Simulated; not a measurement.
# Which axis? Three views of RbMgCl₃

RbMgCl₃ (space group P6₃/mmc, No. 194), a = 7.214 Å and c = 12.011 Å. Cell and atoms were relaxed with PBE.

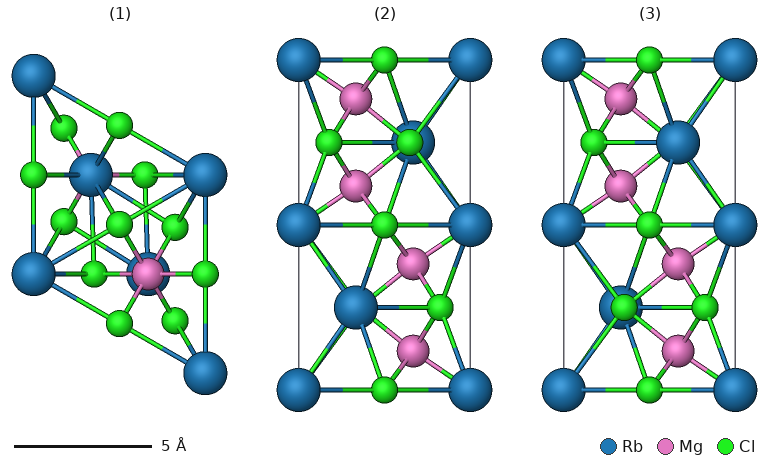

**Which panel looks down c?** Panel (1). Down c the outline of a hexagonal cell is a rhombus with angles of 60° and 120°, 7.21 Å on a side. The other two show rectangles of 6.25 by 12.01 Å, since a and b make an angle of 120° and so one of them is seen foreshortened.

Atoms that lie behind one another merge in such a view: the 39 balls drawn show at 19 places down a, 19 places down b and 17 places down c.

Whether RbMgCl₃ takes this structure at room conditions isn't tested here.

Measured cost: 22 s on 4 threads of Intel Xeon Platinum 8488C (Sapphire Rapids), shared host (cell relaxation, PBE, RbMgCl3, 20 atoms, k-mesh 5×5×3, cutoff 420 eV).
